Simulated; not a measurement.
**SOF₂: a spread of methods and bases**

Aim: run SOF₂ under a spread of inputs, and see what each costs and gives.

Method: the settings change from run to run; program: unnamed code, Gaussian basis.

**1. The geometry**

The geometry comes from an earlier relaxation with PBE0-D4 in a triple-zeta def2 set; it is a stationary point.

SMILES `O=S(F)F`, 4 atoms, charge 0, spin multiplicity 1.

Atoms are counted from 1 here; the program's logs count them from 0.

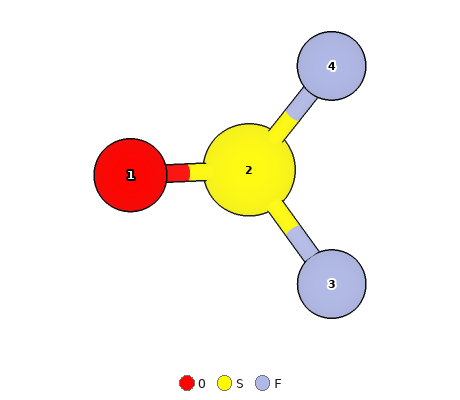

The structure; oxygen red, sulfur yellow, fluorine light blue; atoms are numbered from 1 in the order of the file.

Coordinates:

```xyz
4
charge 0, multiplicity 1
O     0.9324    0.0666   -1.0178
S    -0.1513   -0.4262   -0.2457
F    -1.1244    0.8042    0.0004
F     0.3433   -0.4446    1.2631
```

**2. PBE0/cc-pCVTZ**

in.yaml reads:

```yaml
crystal:
  periodic: [false, false, false]
  atoms:
    - {symbol: O, position_ang: [0.932398, 0.066621, -1.017848]}
    - {symbol: S, position_ang: [-0.151269, -0.426192, -0.245659]}
    - {symbol: F, position_ang: [-1.124430, 0.804198, 0.000357]}
    - {symbol: F, position_ang: [0.343312, -0.444627, 1.263140]}
basis:
  gaussian: {orbitals: cc-pCVTZ}
hamiltonian: {xc: {name: PBE0}}
output: {forces: true}
```

Run with:

```bash
$ dft run in.yaml --threads 2 --pin off --events-out ev --progress --plain --max-ram 32768MiB --backend cpu
```

The program printed:

```text
Functional definition: PBE0
  name "PBE0"
  cite "Adamo & Barone, J. Chem. Phys. 110, 6158 (1999) doi:10.1063/1.478522"
  cite "Perdew, Burke & Ernzerhof, Phys. Rev. Lett. 77, 3865 (1996) doi:10.1103/PhysRevLett.77.3865"
  parent pbe
  parameter a = 0.25
  parameter kappa = 0.804
  parameter beta = 0.06672455060314922
  exchange = (1 - a)*pbe_x(kappa = kappa, mu = beta*pi^2/3) + a*exact_x
  correlation = pbe_c(beta = beta)
1021 factors; their error is unknown
mean field evaluation 1: about -18302.4478 eV, gradient 6.3e1 eV
mean field evaluation 2: about -18278.8268 eV, gradient 1.3e2 eV
mean field evaluation 4: about -18308.3109 eV, gradient 7.9e0 eV
mean field evaluation 8: about -18308.4173 eV, gradient 2.6e-1 eV
mean field evaluation 16: about -18308.4173 eV, gradient 4.5e-5 eV
mean field -18308.41734101 eV, -672.8219273911 hartree, gradient 2.8e-5 eV, S^2 0.000000; 0 other end points of the search recorded, 0 dependent functions left out
the calculation of the forces begins
reference -18308.41735354 eV, -672.8219278516 hartree; 21, 21 occupied and 167, 167 virtual orbitals, 1021 factors
Total energy: -18308.41735354 eV, -672.8219278516 hartree
Atom 0 at     0.932398     0.066621    -1.017848 Å, force    -0.005317    -0.021226    -0.014811 eV/Å
Atom 1 at    -0.151269    -0.426192    -0.245659 Å, force     0.027549     0.050099     0.017525 eV/Å
Atom 2 at    -1.124430     0.804198     0.000357 Å, force    -0.006781    -0.018125     0.002373 eV/Å
Atom 3 at     0.343312    -0.444627     1.263140 Å, force    -0.015451    -0.010748    -0.005087 eV/Å
Dipole moment:    -0.229908    -0.248294     0.021674 e Å
```

It took 3.4 s on 2 threads, shared host.

Largest force 0.060 eV/Å, dipole 1.63 D.

**3. CAM-B3LYP/x2c-TZVPPall**

Options: unrestricted orbitals, D4 dispersion, high accuracy, the search for lower states set to light.

Changes to in.yaml since step 2:

```diff
@@ -8,4 +8,7 @@
 basis:
-  gaussian: {orbitals: cc-pCVTZ}
-hamiltonian: {xc: {name: PBE0}}
+  gaussian: {orbitals: x2c-TZVPPall}
+magnetization: {spin_polarized: true, initial_magnetization: 0}
+hamiltonian: {xc: {name: CAM-B3LYP}, dispersion: d4}
+accuracy: high
+scf: {lower_state_search: light}
 output: {forces: true}
```

The command is unchanged.

The program printed:

```text
Functional definition: CAM-B3LYP
  name "CAM-B3LYP"
  cite "Yanai, Tew & Handy, Chem. Phys. Lett. 393, 51 (2004) doi:10.1016/j.cplett.2004.06.011"
  cite "Iikura, Tsuneda, Yanai & Hirao, J. Chem. Phys. 115, 3540 (2001) doi:10.1063/1.1383587"
  cite "Becke, Phys. Rev. A 38, 3098 (1988) doi:10.1103/PhysRevA.38.3098"
  cite "Lee, Yang & Parr, Phys. Rev. B 37, 785 (1988) doi:10.1103/PhysRevB.37.785"
  cite "Vosko, Wilk & Nusair, Can. J. Phys. 58, 1200 (1980) doi:10.1139/p80-159"
  parameter alpha = 0.19
  parameter beta = 0.46
  parameter omega = 0.33/bohr
  parameter ac = 0.81
  # Exact exchange under (alpha + beta erf(omega r))/r, Becke's under what is left of 1/r.
  exchange = (1 - alpha - beta)*b88_x + beta*b88_x_sr(omega) + alpha*exact_x + beta*exact_x_lr(omega)
  correlation = (1 - ac)*vwn5_c + ac*lyp_c
2205 factors; integrals over basis functions are off by at most 3.8e-9 eV
291 factors; integrals over basis functions are off by at most 1.8e-9 eV
mean field evaluation 1: about -18347.2890 eV, gradient 4.7e1 eV
mean field evaluation 2: about -18334.9578 eV, gradient 7.8e1 eV
mean field evaluation 4: about -18353.8596 eV, gradient 3.8e0 eV
mean field evaluation 8: about -18354.1153 eV, gradient 2.0e-1 eV
mean field evaluation 16: about -18354.1154 eV, gradient 3.5e-5 eV
mean field -18354.11543277 eV, -674.5013012879 hartree, gradient 7.9e-8 eV, S^2 0.000000; 0 other end points of the search recorded, 0 dependent functions left out
the calculation of the forces begins
reference -18354.11544569 eV, -674.5013017629 hartree; 21, 21 occupied and 114, 114 virtual orbitals, 2205 factors
Total energy: -18354.16684670 eV, -674.5031907150 hartree
Relativity: scalar
Atom 0 at     0.932398     0.066621    -1.017848 Å, force    -0.176002    -0.071397     0.133961 eV/Å
Atom 1 at    -0.151269    -0.426192    -0.245659 Å, force     0.189597    -0.002166    -0.222512 eV/Å
Atom 2 at    -1.124430     0.804198     0.000357 Å, force    -0.036168     0.061772     0.019006 eV/Å
Atom 3 at     0.343312    -0.444627     1.263140 Å, force     0.022574     0.011791     0.069545 eV/Å
Dipole moment:    -0.245309    -0.276604     0.011577 e Å
```

It took 13 s on 2 threads, shared host; peak memory 0.72 GiB.

Largest force 0.292 eV/Å, dipole 1.78 D, ⟨S²⟩ 0.000.

**4. B97M-V/cc-pVTZ-DK**

Set apart from the defaults: charge -1, multiplicity 2.

in.yaml reads:

```yaml
crystal:
  periodic: [false, false, false]
  atoms:
    - {symbol: O, position_ang: [0.932398, 0.066621, -1.017848]}
    - {symbol: S, position_ang: [-0.151269, -0.426192, -0.245659]}
    - {symbol: F, position_ang: [-1.124430, 0.804198, 0.000357]}
    - {symbol: F, position_ang: [0.343312, -0.444627, 1.263140]}
basis:
  gaussian: {orbitals: cc-pVTZ-DK}
total_charge: -1
magnetization: {spin_polarized: true, initial_magnetization: 1}
hamiltonian: {xc: {name: B97M-V}}
output: {forces: true}
```

The command is unchanged.

The program printed:

```text
Functional definition: B97M-V
  name "B97M-V"
  cite "Mardirossian & Head-Gordon, J. Chem. Phys. 142, 074111 (2015) doi:10.1063/1.4907719"
  cite "Becke, J. Chem. Phys. 107, 8554 (1997) doi:10.1063/1.475007"
  cite "Vydrov & Van Voorhis, J. Chem. Phys. 133, 244103 (2010) doi:10.1063/1.3521275"
  # Of w^i u^j: cxij and so on, Table III.
  parameter cx00 = 1.000
  parameter cx01 = 1.308
  parameter cx02 = 1.901
  parameter cx10 = 0.416
  parameter cx11 = 3.070
  parameter css00 = 1.000
  parameter css02 = -1.855
  parameter css10 = -5.668
  parameter css32 = -20.497
  parameter css42 = -20.364
  parameter cos00 = 1.000
  parameter cos01 = 1.573
  parameter cos03 = -6.298
  parameter cos10 = 2.535
  parameter cos32 = -6.427
  parameter b = 6.0
  parameter c = 0.01
  gx(w, u) = cx00 + cx01*u + cx02*u^2 + (cx10 + cx11*u)*w
  gss(w, u) = css00 + css02*u^2 + css10*w + (css32*w^3 + css42*w^4)*u^2
  gos(w, u) = cos00 + cos01*u + cos03*u^3 + cos10*w + cos32*w^3*u^2
  exchange = spin_sum(e_x_unif_s*gx(b97_w, b97_u_x))
  correlation = spin_sum(e_c_pw_mod_same_spin*gss(b97_w, b97_u_same))
      + integral(e_c_pw_mod_opposite_spin*gos(b97_w_opposite, b97_u_opposite)) + vv10(b, c)
729 factors; their error is unknown
mean field evaluation 1: about -18343.3025 eV, gradient 3.3e1 eV
mean field evaluation 2: about -18317.5291 eV, gradient 8.8e1 eV
mean field evaluation 4: about -18347.1374 eV, gradient 3.9e0 eV
mean field evaluation 8: about -18347.1433 eV, gradient 1.5e-1 eV
mean field evaluation 16: about -18347.1433 eV, gradient 8.2e-5 eV
mean field -18347.14331780 eV, -674.2450807888 hartree, gradient 7.6e-5 eV, S^2 0.753287; 3 other end points of the search recorded, 0 dependent functions left out
the calculation of the forces begins
reference -18347.14334887 eV, -674.2450819306 hartree; 22, 21 occupied and 102, 103 virtual orbitals, 729 factors
Total energy: -18347.14334887 eV, -674.2450819306 hartree
Relativity: scalar
Atom 0 at     0.932398     0.066621    -1.017848 Å, force     4.065504     2.821018    -1.935529 eV/Å
Atom 1 at    -0.151269    -0.426192    -0.245659 Å, force    -3.326680    -9.094688    -5.127536 eV/Å
Atom 2 at    -1.124430     0.804198     0.000357 Å, force    -1.650554     4.226891     2.429293 eV/Å
Atom 3 at     0.343312    -0.444627     1.263140 Å, force     0.911730     2.046779     4.633772 eV/Å
Dipole moment:    -0.196727     0.041467     0.269666 e Å
```

Run time: 13 s. Hardware: 2 threads, shared host.

Largest force 10.958 eV/Å, ⟨S²⟩ 0.753.

**5. PBE-QIDH/STO-3G**

Set apart from the defaults: multiplicity 3, a grid of angular degree 23, finite nuclei, a point charge of 0.50 e beside it, high accuracy.

Changes to in.yaml since step 4:

```diff
@@ -8,6 +8,6 @@
 basis:
-  gaussian: {orbitals: cc-pVTZ-DK}
-total_charge: -1
-magnetization: {spin_polarized: true, initial_magnetization: 1}
-hamiltonian: {xc: {name: B97M-V}}
+  gaussian: {orbitals: STO-3G, final_grid: {core_spheres: 8, valence_spheres: 7, degree: 23}, nuclear_model: gaussian, point_charges: [{charge: 0.50, position_ang: [4.249, 0.550, -0.192]}]}
+magnetization: {spin_polarized: true, initial_magnetization: 2}
+hamiltonian: {xc: {name: PBE-QIDH}}
+accuracy: high
 output: {forces: true}
```

The command is unchanged.

The program printed:

```text
Functional definition: PBE-QIDH
  name "PBE-QIDH"
  cite "Brémond, Sancho-García, Pérez-Jiménez & Adamo, J. Chem. Phys. 141, 031101 (2014) doi:10.1063/1.4890314"
  cite "Perdew, Burke & Ernzerhof, Phys. Rev. Lett. 77, 3865 (1996) doi:10.1103/PhysRevLett.77.3865"
  parameter a = 3^(-1/3)
  parameter c = 1/3
  exchange = (1 - a)*pbe_x + a*exact_x
  correlation = (1 - c)*pbe_c + c*(mp2_os + mp2_ss)
463 factors; integrals over basis functions are off by at most 2.8e-8 eV
mean field evaluation 1: about -18052.9379 eV, gradient 2.3e1 eV
mean field evaluation 2: about -18053.0988 eV, gradient 2.3e1 eV
mean field evaluation 4: about -18057.6756 eV, gradient 3.0e0 eV
mean field evaluation 8: about -18058.0399 eV, gradient 1.3e-1 eV
mean field evaluation 16: about -18058.0365 eV, gradient 6.2e-3 eV
mean field evaluation 32: about -18058.0427 eV, gradient 2.8e-8 eV
mean field -18058.04269134 eV, -663.6208287257 hartree, gradient 2.5e-8 eV, S^2 2.040614; 2 other end points of the search recorded, 0 dependent functions left out
8 core orbitals not correlated: weight in the atoms' cores, before any rotation towards them, 1.000 or more for the frozen orbitals, at most 0.000 for the correlated occupied ones
reference -18058.04269157 eV, -663.6208287344 hartree; 14, 12 occupied and 2, 4 virtual orbitals, 463 factors
second order -2.50926465 eV of doubles, -0.00000000 eV of singles
the calculation of the forces begins
Total energy: -18058.87911313 eV, -663.6515666595 hartree
Atom 0 at     0.932398     0.066621    -1.017848 Å, force    14.112913     6.681326    -9.532726 eV/Å
Atom 1 at    -0.151269    -0.426192    -0.245659 Å, force    -9.805833   -17.184724    -2.588882 eV/Å
Atom 2 at    -1.124430     0.804198     0.000357 Å, force    -5.629227     8.476178     3.955444 eV/Å
Atom 3 at     0.343312    -0.444627     1.263140 Å, force     1.354658     2.032878     8.191716 eV/Å
Dipole moment:    -0.134974    -0.148066    -0.026855 e Å
```

It took 2.9 s on 2 threads, shared host.

Largest force 19.954 eV/Å, dipole 0.97 D, ⟨S²⟩ 2.041.

**6. RPA/6-31++G****

Options: the search for lower states set to off.

in.yaml reads:

```yaml
crystal:
  periodic: [false, false, false]
  atoms:
    - {symbol: O, position_ang: [0.932398, 0.066621, -1.017848]}
    - {symbol: S, position_ang: [-0.151269, -0.426192, -0.245659]}
    - {symbol: F, position_ang: [-1.124430, 0.804198, 0.000357]}
    - {symbol: F, position_ang: [0.343312, -0.444627, 1.263140]}
basis:
  gaussian: {orbitals: "6-31++G**"}
hamiltonian: {xc: {name: HF}}
correlation: {method: rpa}
scf: {lower_state_search: off}
```

Same command.

The program printed:

```text
Functional definition: HF
  name "HF"
  cite "Fock, Z. Phys. 61, 126 (1930) doi:10.1007/BF01340294"
  parent pbe
  exchange = exact_x
  correlation = 0
these checks for a lower state are left out or cut short: stability, starts, cluster_reference, orbital_swaps, neighbouring_geometries, increment
661 factors; integrals over basis functions are off by at most 8.5e-4 eV
mean field evaluation 1: about -18259.8193 eV, gradient 4.9e1 eV
mean field evaluation 2: about -18259.8803 eV, gradient 4.9e1 eV
mean field evaluation 4: about -18264.1308 eV, gradient 4.4e0 eV
mean field evaluation 8: about -18264.1807 eV, gradient 5.3e-1 eV
mean field -18264.18183525 eV, -671.1963025383 hartree, gradient 9.3e-6 eV, S^2 0.000000; 0 other end points of the search recorded, 0 dependent functions left out
8 core orbitals not correlated: weight in the atoms' cores, before any rotation towards them, 1.000 or more for the frozen orbitals, at most 0.000 for the correlated occupied ones
reference -18264.18183525 eV, -671.1963025383 hartree; 13, 13 occupied and 59, 59 virtual orbitals, 661 factors
Total energy: -18283.50644265 eV, -671.9064687617 hartree
Checks for a lower state left out: stability, starts, cluster_reference, orbital_swaps, neighbouring_geometries, increment
```

Run time: 0.76 s. Hardware: 2 threads, shared host.

(Part 1 of 2 ends here.)
